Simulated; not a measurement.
**SiC₄₇: single-point calculation (part 1 of 2)**

The run: single-point calculation of SiC₄₇ (defect cell, 48 atoms in the cell). Method and program: DFT PBE, scalar-relativistic, plane waves, PAW, spin-polarised.

The structure derives from an entry of the Crystallography Open Database.

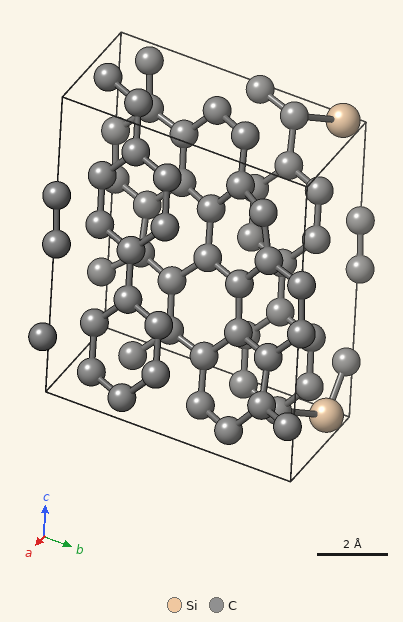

Fig. 1: The structure as given in the input (ball-and-stick view of the cell of the calculation, seen slightly off an axis).

**The input**
```yaml
crystal:
  lattice:
    - [3.705, -2.139083, -6.79]
    - [3.705, -2.139083, 6.79]
    - [-7.41, -4.278165, 0.0]
  atoms:
    - { symbol: Si, position: [0.0765329779, -0.0751948192, -0.0004263296], spin: 0.2 }
    - { symbol: C, position: [0.4959001785, 0.5110733173, -0.000560929] }
    - { symbol: C, position: [0.6638571391, 0.6587447975, 0.8275020253] }
    - { symbol: C, position: [0.1759399224, 0.1698350128, 0.8317287748] }
    - { symbol: C, position: [0.3206163596, 0.3479233071, 0.6660908609] }
    - { symbol: C, position: [0.8318729066, 0.8262463847, 0.6598113921] }
    - { symbol: C, position: [-0.0064080125, 0.0083956598, 0.5019916495] }
    - { symbol: C, position: [0.4911073249, 0.5057929252, 0.4968979363] }
    - { symbol: C, position: [0.6539592336, 0.6813071098, 0.332820518] }
    - { symbol: C, position: [0.1713297733, 0.1660890807, 0.3390749026] }
    - { symbol: C, position: [0.3435959745, 0.3376086922, 0.1671573853] }
    - { symbol: C, position: [0.8356265987, 0.830823857, 0.1713612162] }
    - { symbol: C, position: [0.7447265926, 0.2499126432, 0.0003234606] }
    - { symbol: C, position: [0.2328078612, 0.7630648525, 0.000305364] }
    - { symbol: C, position: [0.4106540025, 0.918707743, 0.832701576] }
    - { symbol: C, position: [0.9092217946, 0.4179440473, 0.833628533] }
    - { symbol: C, position: [0.0760657775, 0.5862807381, 0.6659094587] }
    - { symbol: C, position: [0.5783533613, 0.0842749734, 0.6670469628] }
    - { symbol: C, position: [0.7442342916, 0.2529717553, 0.5009558056] }
    - { symbol: C, position: [0.2436563981, 0.7522878787, 0.4996906116] }
    - { symbol: C, position: [0.4103854679, 0.9207784224, 0.3347349695] }
    - { symbol: C, position: [0.9116048283, 0.417578449, 0.3336078773] }
    - { symbol: C, position: [0.0758999633, 0.5846803607, 0.1670355388] }
    - { symbol: C, position: [0.5781805047, 0.0864115005, 0.1679510723] }
    - { symbol: C, position: [0.2089174855, 0.1653417704, -0.0005379194], spin: 0.2 }
    - { symbol: C, position: [0.6681135689, 0.6674960233, -0.0005620287] }
    - { symbol: C, position: [0.8360598796, 0.7938445057, 0.8134737161], spin: 0.2 }
    - { symbol: C, position: [0.3270634233, 0.3467792118, 0.8321235997] }
    - { symbol: C, position: [0.4877498885, 0.5075586658, 0.6634417793] }
    - { symbol: C, position: [1.0017946956, 0.0001791951, 0.6662617034] }
    - { symbol: C, position: [0.158402894, 0.1781934054, 0.5027526213] }
    - { symbol: C, position: [0.6551857708, 0.6748107762, 0.4961563143] }
    - { symbol: C, position: [0.8236585086, 0.843643821, 0.3354490173] }
    - { symbol: C, position: [0.3348821326, 0.333441104, 0.3326203269] }
    - { symbol: C, position: [0.4943519555, 0.5141403708, 0.1667726603] }
    - { symbol: C, position: [1.0217436983, -0.019851104, 0.1853762341], spin: 0.2 }
    - { symbol: C, position: [0.5777137026, 0.0851511834, 0.0003205883] }
    - { symbol: C, position: [0.0722832628, 0.5849760351, 0.000328619] }
    - { symbol: C, position: [0.2415598191, 0.7543499199, 0.8310001945] }
    - { symbol: C, position: [0.7447839149, 0.2499638319, 0.8336350419] }
    - { symbol: C, position: [0.9093003593, 0.4196570065, 0.6668254897] }
    - { symbol: C, position: [0.4114328257, 0.9180179846, 0.6664690618] }
    - { symbol: C, position: [0.5779999948, 0.0857349036, 0.5009927041] }
    - { symbol: C, position: [0.0773832626, 0.5850100847, 0.4996548604] }
    - { symbol: C, position: [0.2427787978, 0.7531735302, 0.3338326063] }
    - { symbol: C, position: [0.7452076656, 0.2519423532, 0.3341805145] }
    - { symbol: C, position: [0.9114466237, 0.4166843103, 0.1670206613] }
    - { symbol: C, position: [0.4107966024, 0.9237738181, 0.1696542687] }
magnetization:
  spin_polarized: true
basis:
  ecutwfc: 420
  fft_grid_basis: typed
kpoints:
  mp_grid: { grid: [2, 2, 2] }
hamiltonian:
  xc: pbe
  pseudopotentials: { kind: paw }
scf:
  occupations: { method: gaussian, width: 0.05 }
output:
  forces: true
  stress: false
  eigenvalues: true
  bader: true
  write_density: true
  volumetric_format: npy
  populations: true
```

Hardware: 4 threads of Arm Neoverse V2, 24 GiB of memory available, shared host.

Launched with:
```bash
dft run input.yaml --threads 4 --pin off --max-ram 10240MiB --backend cpu --events-out ev --progress --plain --runs-dir out
```

**Log**
```
Engine: dft, aarch64-unknown-linux-gnu
Pseudopotentials: kind: paw
Pseudopotential: Si, paw, valence charge 4, recommended cutoff 420 eV (normal), Si.paw
Pseudopotential: C, paw, valence charge 4, recommended cutoff 420 eV (normal), C.paw
Functional definition: PBE
  parameter kappa = 0.804
  parameter beta = 0.06672455060314922
  exchange = pbe_x(kappa = kappa, mu = beta*pi^2/3)
  correlation = pbe_c(beta = beta)
Crystal: 48 atoms, lattice volume = 430.502 Å³
Basis set: ecut = 420 eV, 8441 PW (Γ), exchange–correlation on 108×108×120 points (8 copies of the dense FFT grid, shifted against one another)
Bands: 145, of which v1, the nominal top of the filled ones, is band 96 counted from 1 (95 counted from 0)
Symmetry: 1 space group operations
Space group: P1 (ITA 1), of the structure as read, at distance tolerance 7.6e-5 Å
Magnetic group: BNS 1.1 (UNI 1), of the structure as read, at distance tolerance 7.6e-5 Å
k-points: 8
Non-local potential: Si, projectors of the file, l = 0: 2, l = 1: 2, l = 2: 2
Non-local potential: C, projectors of the file, l = 0: 2, l = 1: 2, l = 2: 1
PAW form: soft (Blöchl's): semilocal exchange-correlation on the pseudo side does not see the compensation charge
PAW one-centre angular grid: Si, 110 points (default); XC on 64 Gauss nodes
PAW one-centre angular grid: C, 110 points (default); XC on 64 Gauss nodes
Initial density: superposition of atomic densities (chi_scale 0.1, normalization cell, long waves kept (reshape's long-wave potential 0.13 eV rms))
Starting moments: Σ|m| = 0.8 μB on 4 of 48 sites
Initial wavefunctions: pseudopotential atomic-orbital guess
Functional: x = pbe(κ = 0.804, μ = 0.2195149727645171), c = pbe(β = 0.06672455060314922)
SCF iter   1: F=—  HF=-12450.820081 eV  |F-HF|=—  |Δ(HF+E_count)|=         —  Δρ=6.69e-2 (↑6.51e-2 ↓6.69e-2)  dr2=6.99e1  dr2_m=3.89e-2  M=0.010 μB ∫|m|=0.167 μB  β_m=0.30  ethr=3.10e-3  ⟨swp⟩=6.0  Hψ=10402  notcnv=0  defer=379
preconditioner: auto → Resta (q_TF=auto, 2.385 Å⁻¹)  ε∞=3.4  [insulator: Δε(μ)=0.111 eV  Ē_g=16.020 eV  σ=0.050 eV  W_gap=0.88  n_scr=94 (ndim 8)  ℏωp=24.8 eV  f_vac=0.000  D(μ)=1.97/eV (n_scr^D=2)  ε∞_Penn≈3.4]
spin=Collinear: Resta preconditioning applied to the charge; magnetization (m = ρ↑ − ρ↓) channel mixes plain (no charge-response kernel on spin).
SCF iter   2: F=—  HF=-12437.534918 eV  |F-HF|=—  |Δ(HF+E_count)|=    1.33e1  Δρ=4.59e-2 (↑4.50e-2 ↓4.59e-2)  dr2=3.26e1  dr2_m=2.03e-2  M=0.001 μB ∫|m|=0.141 μB  β_m=0.30  ethr=3.10e-3  ⟨swp⟩=2.0  Hψ=4227  notcnv=0  defer=692
SCF iter   3: F=—  HF=-12425.618720 eV  |F-HF|=—  |Δ(HF+E_count)|=    1.19e1  Δρ=1.18e-2 (↑1.18e-2 ↓1.18e-2)  dr2=2.51e0  dr2_m=1.01e-2  M=0.043 μB ∫|m|=0.149 μB  β_m=0.30  ethr=3.10e-3  ⟨swp⟩=3.0  Hψ=3336  notcnv=0  defer=692
SCF iter   4: F=—  HF=-12424.819751 eV  |F-HF|=—  |Δ(HF+E_count)|=   7.99e-1  Δρ=5.84e-3 (↑5.84e-3 ↓5.28e-3)  dr2=4.21e-1  dr2_m=5.71e-3  M=0.023 μB ∫|m|=0.123 μB  β_m=0.30  ethr=1.31e-3  ⟨swp⟩=2.9  Hψ=4282  notcnv=0  defer=692
SCF iter   5: F=—  HF=-12424.882511 eV  |F-HF|=—  |Δ(HF+E_count)|=   6.28e-2  Δρ=2.57e-3 (↑2.15e-3 ↓2.57e-3)  dr2=8.47e-2  dr2_m=3.26e-3  M=0.011 μB ∫|m|=0.097 μB  β_m=0.30  ethr=2.19e-4  ⟨swp⟩=2.7  Hψ=2987  notcnv=0  defer=692
SCF iter   6: F=—  HF=-12424.917197 eV  |F-HF|=—  |Δ(HF+E_count)|=   3.47e-2  Δρ=1.61e-3 (↑1.61e-3 ↓1.52e-3)  dr2=2.12e-2  dr2_m=1.84e-3  M=0.008 μB ∫|m|=0.090 μB  β_m=0.30  ethr=4.41e-5  ⟨swp⟩=2.4  Hψ=3054  notcnv=0  defer=692
SCF iter   7: F=—  HF=-12424.929946 eV  |F-HF|=—  |Δ(HF+E_count)|=   1.27e-2  Δρ=7.34e-4 (↑6.20e-4 ↓7.34e-4)  dr2=4.05e-3  dr2_m=1.07e-3  M=0.003 μB ∫|m|=0.077 μB  β_m=0.30  ethr=1.11e-5  ⟨swp⟩=2.0  Hψ=3152  notcnv=0  defer=692
Mixer restart at iter 7: flushing history
spin-set hold released at iteration 7 (site moments contracting): the magnetisation degrees of freedom join the quasi-Newton model from the next iteration; the mixer history was flushed
SCF iter   8: F=—  HF=-12424.931345 eV  |F-HF|=—  |Δ(HF+E_count)|=   1.40e-3  Δρ=5.36e-4 (↑4.75e-4 ↓5.36e-4)  dr2=2.01e-3  dr2_m=6.31e-4  M=0.003 μB ∫|m|=0.070 μB  β_m=0.65  ethr=2.11e-6  ⟨swp⟩=1.4  Hψ=1634  notcnv=0  defer=692
SCF iter   9: F=—  HF=-12424.934095 eV  |F-HF|=—  |Δ(HF+E_count)|=   2.75e-3  Δρ=1.80e-4 (↑1.80e-4 ↓1.79e-4)  dr2=1.04e-3  dr2_m=3.24e-5  M=-0.001 μB ∫|m|=0.047 μB  β_m=0.59  ethr=1.05e-6  ⟨swp⟩=2.0  Hψ=3130  notcnv=0  defer=692
SCF iter  10: F=—  HF=-12424.934226 eV  |F-HF|=—  |Δ(HF+E_count)|=   1.31e-4  Δρ=7.43e-5 (↑7.03e-5 ↓7.43e-5)  dr2=1.00e-4  dr2_m=8.75e-6  M=-0.001 μB ∫|m|=0.040 μB  β_m=0.69  ethr=5.39e-7  ⟨swp⟩=2.4  Hψ=2339  notcnv=0  defer=692
SCF iter  11: F=—  HF=-12424.934294 eV  |F-HF|=—  |Δ(HF+E_count)|=   6.76e-5  Δρ=3.67e-5 (↑3.27e-5 ↓3.67e-5)  dr2=1.40e-5  dr2_m=2.75e-6  M=-0.001 μB ∫|m|=0.032 μB  β_m=0.68  ethr=5.23e-8  ⟨swp⟩=2.0  Hψ=3039  notcnv=0  defer=692
SCF iter  12: F=—  HF=-12424.934151 eV  |F-HF|=—  |Δ(HF+E_count)|=   1.43e-4  Δρ=1.92e-5 (↑1.92e-5 ↓1.87e-5)  dr2=3.64e-7  dr2_m=1.35e-6  M=-0.001 μB ∫|m|=0.025 μB  β_m=0.84  ethr=7.27e-9  ⟨swp⟩=2.0  Hψ=3728  notcnv=0  defer=692
SCF iter  13: F=—  HF=-12424.934154 eV  |F-HF|=—  |Δ(HF+E_count)|=   3.45e-6  Δρ=1.38e-5 (↑1.05e-5 ↓1.38e-5)  dr2=2.38e-7  dr2_m=5.50e-7  M=-0.000 μB ∫|m|=0.018 μB  β_m=0.92  ethr=5.21e-11  ⟨swp⟩=24.7  Hψ=21619  notcnv=0
SCF iter  14: F=—  HF=-12424.934156 eV  |F-HF|=—  |Δ(HF+E_count)|=   1.21e-6  Δρ=1.12e-5 (↑1.12e-5 ↓6.75e-6)  dr2=1.74e-7  dr2_m=2.99e-7  M=-0.000 μB ∫|m|=0.014 μB  β_m=0.96  ethr=1.24e-10  ⟨swp⟩=2.9  Hψ=3676  notcnv=0
SCF iter  15: F=—  HF=-12424.934157 eV  |F-HF|=—  |Δ(HF+E_count)|=   1.26e-6  Δρ=6.44e-6 (↑2.42e-6 ↓6.44e-6)  dr2=1.51e-7  dr2_m=5.95e-8  M=0.000 μB ∫|m|=0.006 μB  β_m=0.96  ethr=9.08e-11  ⟨swp⟩=3.0  Hψ=4535  notcnv=0
SCF iter  16: F=—  HF=-12424.934157 eV  |F-HF|=—  |Δ(HF+E_count)|=   1.83e-7  Δρ=3.56e-6 (↑3.56e-6 ↓2.23e-6)  dr2=7.26e-8  dr2_m=2.20e-8  M=0.000 μB ∫|m|=0.003 μB  β_m=0.94  ethr=5.21e-11  ⟨swp⟩=3.4  Hψ=8774  notcnv=0
SCF iter  17: F=—  HF=-12424.934157 eV  |F-HF|=—  |Δ(HF+E_count)|=   4.44e-8  Δρ=1.66e-6 (↑1.55e-6 ↓1.66e-6)  dr2=8.90e-9  dr2_m=8.98e-9  M=0.000 μB ∫|m|=0.001 μB  β_m=0.97  ethr=3.78e-11  ⟨swp⟩=3.7  Hψ=5878  notcnv=0
SCF iter  18: F=—  HF=-12424.934157 eV  |F-HF|=—  |Δ(HF+E_count)|=   2.59e-8  Δρ=8.75e-7 (↑7.75e-7 ↓8.75e-7)  dr2=8.15e-9  dr2_m=1.79e-9  M=0.000 μB ∫|m|=0.001 μB  β_m=0.95  ethr=4.63e-12  ⟨swp⟩=3.0  Hψ=5458  notcnv=0
SCF iter  19: F=—  HF=-12424.934157 eV  |F-HF|=—  |Δ(HF+E_count)|=   4.58e-9  Δρ=5.76e-7 (↑5.76e-7 ↓5.67e-7)  dr2=1.07e-8  dr2_m=4.13e-10  M=0.000 μB ∫|m|=0.000 μB  β_m=0.78  ethr=4.24e-12  ⟨swp⟩=3.0  Hψ=5186  notcnv=0
SCF iter  20: F=-12424.934157 eV  HF=-12424.934157 eV  |F-HF|=1.80e-10  |Δ(HF+E_count)|=  2.60e-10  Δρ=2.77e-7 (↑2.77e-7 ↓1.60e-7)  dr2=4.47e-10  dr2_m=1.25e-10  M=0.000 μB ∫|m|=0.000 μB  ethr=4.24e-12  ⟨swp⟩=2.1  Hψ=3922  notcnv=0
SCF 1 converged in 20 iterations: F = -12424.934157 eV  dr2 = 4.47e-10
  greatest PAW one-centre occupation: 0.679 electrons in one spin orbital (limit 2), on the C atom at site 4 (counted from 0), in its partial waves of l = 0
```

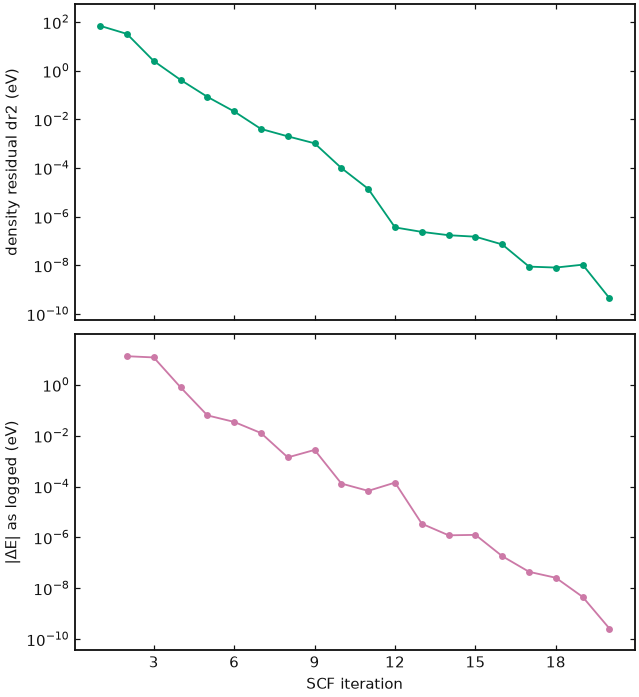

Fig. 2: Convergence of the self-consistent field: density residual dr2 and size of the energy change against the SCF iteration. The residual falls almost steadily, with no more than small rises.

```
WARN: the starting moments were not kept: the SCF closed with an absolute magnetisation of 1.1e-4 μB, where they sum to 0.8 μB in size (4 sites). That is at most 0.1 of that sum. Measured as dr2_m measures the in/out step, that magnetisation stands 4.8e-10 eV from none, at or under the dr2_threshold of 1.0e-7 eV: it is no larger than a step whose dr2_m would equal this threshold. The system may hold no moment; this SCF shows only that its start led to no more than that. To try another start: raise the starting moments (crystal.atoms[].spin, magnetization.per_species, magnetization.initial_magnetization, or on a non-collinear deck that types none of these the spinor_matrix: blocks that start its atoms; where the total moment is fixed, keep their sum and leave initial_magnetization as it is; typed ones take the place of any that the run laid by itself, positive ones on a crystal's lanthanoids without a Hubbard term where scf.initial_density.shell_occupations: [] is typed) or, if the notice of its spin-set hold's release reads "site moments contracting" or "site moments show no strong build", lengthen the hold (scf.mixing.spin_hold: { on: { confirm: 4 } }). Each may lead to a state that holds a moment. A second SCF, from the converged charge density, with the starting moments and any scf.initial_density.shell_occupations laid on it anew, would have followed, and was not run: the deck does not ask for one (magnetization.retry_lost_moments is false, the default). To let it run, set magnetization.retry_lost_moments: true and run the deck again, where that key's refused combinations let it; where memory then withholds it, that run's warning says so.
SCF converged after 20 iterations
Magnetization: 0.0000 μB (96.0000 up, 96.0000 down)
Absolute magnetization: 0.0001 μB (∫|ρ↑−ρ↓|, with the PAW one-centre terms)
Spin contamination: 0.0000 ħ² per cell (⟨S²⟩ above its minimum at these occupations)
Per-site moments (μB) at R_I (Å): [(-1.3640703469482584e-7, 0.7242718370359053), (1.0593830134348783e-7, 0.5816442533255711), (1.7386748958336586e-7, 0.5781024076131059), (1.549761237108811e-7, 0.5781533227440538), (1.766441770502798e-7, 0.5815843778083483), (1.6206346015644065e-7, 0.5780387350152637), (1.252707771613432e-7, 0.5816220214873383), (1.2273667919941066e-7, 0.5815914836031856), (1.7628565865878043e-7, 0.5815995859738007), (1.6905094126017175e-7, 0.5779642004960007), (1.5826980944216046e-7, 0.5781110842470023), (1.7806278087677232e-7, 0.5781103173179252), (1.4329392574560145e-6, 0.5855254562428656), (1.0180444191282375e-6, 0.599592176219098), (2.592921020957566e-6, 0.5856280690624492), (2.6308619160044114e-6, 0.5855753792483436), (2.613302582129015e-6, 0.5857367052128775), (2.69969967981248e-6, 0.5869585636103287), (1.4204205392791715e-6, 0.5854629276013085), (1.4162006445394322e-6, 0.5854215151967718), (2.618892307247968e-6, 0.5857237848169994), (2.696911537093153e-6, 0.586970512577647), (2.6338276960829954e-6, 0.5855839712342408), (2.5966020847120534e-6, 0.5855831499063148), (-1.6660309347012408e-7, 0.5781110842470023), (2.386488989782204e-7, 0.5816442533255711), (-3.131085605454617e-7, 0.5780387350152637), (-5.41751552044145e-8, 0.5817762554336835), (-1.1716357268799039e-7, 0.581773737793342), (1.2052692351546162e-8, 0.5816220214873383), (6.904081167526865e-8, 0.5815843778083483), (7.39014319789535e-8, 0.5815995859738007), (-7.084095268173388e-8, 0.5817407937641825), (6.01002928049835e-8, 0.5815914836031856), (-1.0614970299801742e-7, 0.5818102414327709), (-3.7131888262314413e-7, 0.5779642004960007), (-2.265412097761453e-6, 0.5855254562428656), (-2.0990049650818063e-6, 0.5855753792483436), (-1.8065064532398645e-6, 0.5856280690624492), (-1.9167678383995065e-6, 0.5867279932520402), (-2.0026068149877154e-6, 0.5854629276013085), (-1.8882203965262733e-6, 0.5868084239106746), (-2.1472851785262967e-6, 0.5869006691236653), (-2.138352887319061e-6, 0.5868794474819959), (-1.9745718823618393e-6, 0.5854215151967718), (-1.8688135418877628e-6, 0.5868070328828046), (-1.9400227228869613e-6, 0.5867454959045554), (-1.8371271570496176e-6, 0.5855831499063148)]
Free energy (F): -12424.934157 eV
Harris-Foulkes:  -12424.934157 eV  (|F-HF|=1.80e-10)
Internal energy: -12424.929258 eV  (E = F + TS)
E sigma→0 (E₀):  -12424.931708 eV
Entropy (-TS):   -0.004899 eV (-0.102 meV/atom)
Fermi energy:    7.020289 eV
--- Per-component energies (eV) ---
  E_band       = -382.205394
  E_kinetic    = 4328.900087
  E_local      = -7388.621965  (includes V_loc(G=0)·N_el)
  E_nonlocal   = 1312.322443
  E_hartree    = 2267.657362
  E_xc         = -2316.500509
  E_vxc        = -2847.096876  (∫ρ·V_xc dr)
  E_paw        = -5182.768005  (= ΣΔE_a)
  E_vpaw       = -323.024013  (= ΣTr[D̂ρ^β])
  E_aug_tail   = 0.000354  (compensation charges beyond the density's cutoff)
  E_ewald      = -5445.919026
  E_smearing   = -0.004899  (= −TS)
  E_closure    = -0.000000  (closes the sum)
  Σ components = -12424.934157   (vs F -12424.934157, Δ=0.00e0)
```

Cost: the run behind this (48 atoms in its input) took 3.3 min of wall time on 4 threads of Arm Neoverse V2. The machine was shared with other jobs. The program was a development build.
